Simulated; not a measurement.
## Run report: CH$_{6}$GeOSi, single-point calculation

System: CH$_{6}$GeOSi, SMILES O[SiH]1[CH2][GeH2]1.
Method: RKS B2GP-PLYP/def2-mTZVP.

The geometry comes from this level: PBE0-D4/def2-TZVP.

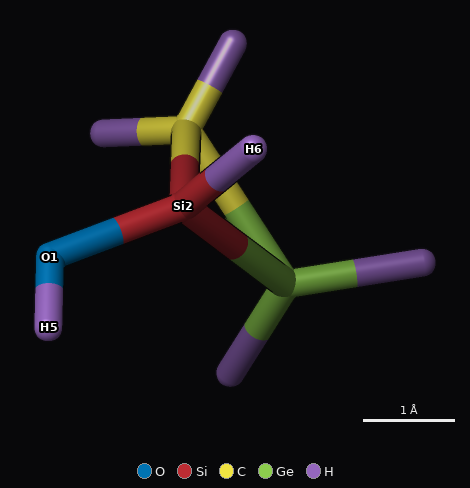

Figure 1. The input geometry (stick view, seen at a tilt; atoms are numbered from 1 in the order of the input). Sticks mark near contacts.

Input:
```yaml
crystal:
  periodic: [false, false, false]
  atoms:
    - {symbol: O, position_ang: [-1.236270, 1.447570, -1.167624]}
    - {symbol: Si, position_ang: [-0.458955, 0.853942, 0.152331]}
    - {symbol: C, position_ang: [1.175310, 0.057020, -0.173899]}
    - {symbol: Ge, position_ang: [-0.092807, -1.389815, 0.496453]}
    - {symbol: H, position_ang: [-2.194578, 1.449201, -1.155450]}
    - {symbol: H, position_ang: [-0.544840, 1.753078, 1.330521]}
    - {symbol: H, position_ang: [1.458397, -0.092740, -1.213921]}
    - {symbol: H, position_ang: [2.029971, 0.311575, 0.447299]}
    - {symbol: H, position_ang: [0.287267, -1.981720, 1.857475]}
    - {symbol: H, position_ang: [-0.340395, -2.459414, -0.570384]}
basis:
  gaussian: {orbitals: def2-mTZVP}
hamiltonian: {xc: {name: B2GP-PLYP}}
```

Launched with:
```bash
dft run in.yaml --threads 4 --pin off --events-out ev --progress --plain --max-ram 10444MiB
```

The program's output:
```
Functional definition: B2GP-PLYP
  name "B2GP-PLYP"
  cite "Karton, Tarnopolsky, Lamère, Schatz & Martin, J. Phys. Chem. A 112, 12868 (2008) doi:10.1021/jp801805p"
  cite "Becke, Phys. Rev. A 38, 3098 (1988) doi:10.1103/PhysRevA.38.3098"
  cite "Lee, Yang & Parr, Phys. Rev. B 37, 785 (1988) doi:10.1103/PhysRevB.37.785"
  parameter a = 0.65
  parameter c = 0.36
  exchange = (1 - a)*b88_x + a*exact_x
  correlation = (1 - c)*lyp_c + c*(mp2_os + mp2_ss)
1124 factors; integrals over basis functions are off by at most 1.2e-3 eV
mean field evaluation 1: about -67542.4058 eV, gradient 5.6e1 eV
mean field evaluation 2: about -67542.4356 eV, gradient 5.6e1 eV
mean field evaluation 4: about -67548.5132 eV, gradient 4.0e0 eV
mean field evaluation 8: about -67548.5513 eV, gradient 2.6e-1 eV
mean field evaluation 16: about -67548.5515 eV, gradient 1.5e-4 eV
mean field -67548.55153979 eV, -2482.3634830346 hartree, gradient 9.6e-6 eV, S^2 0.000000; 0 other end points of the search recorded, 0 dependent functions left out
16 core orbitals not correlated: weight in the atoms' cores, before any rotation towards them, 1.000 or more for the frozen orbitals, at most 0.000 for the correlated occupied ones
reference -67548.55166931 eV, -2482.3634877944 hartree; 17, 17 occupied and 86, 86 virtual orbitals, 1124 factors
second order -20.04196702 eV of doubles, -0.00000000 eV of singles
Total energy: -67555.76677744 eV, -2482.6286381276 hartree
```

Results in brief:

| quantity | value |
| --- | --- |
| outcome | converged |
| total energy | −67555.7668 eV |
| mean-field energy | −67548.5517 eV |
| SCF solution under orbital rotations | stable |
| hardware | 4 threads of Arm Neoverse V1, 23 GiB of memory available, shared host |
| wall time | 2.3 s (CPU time 8.3 s) |
| peak memory | 0.26 GiB |
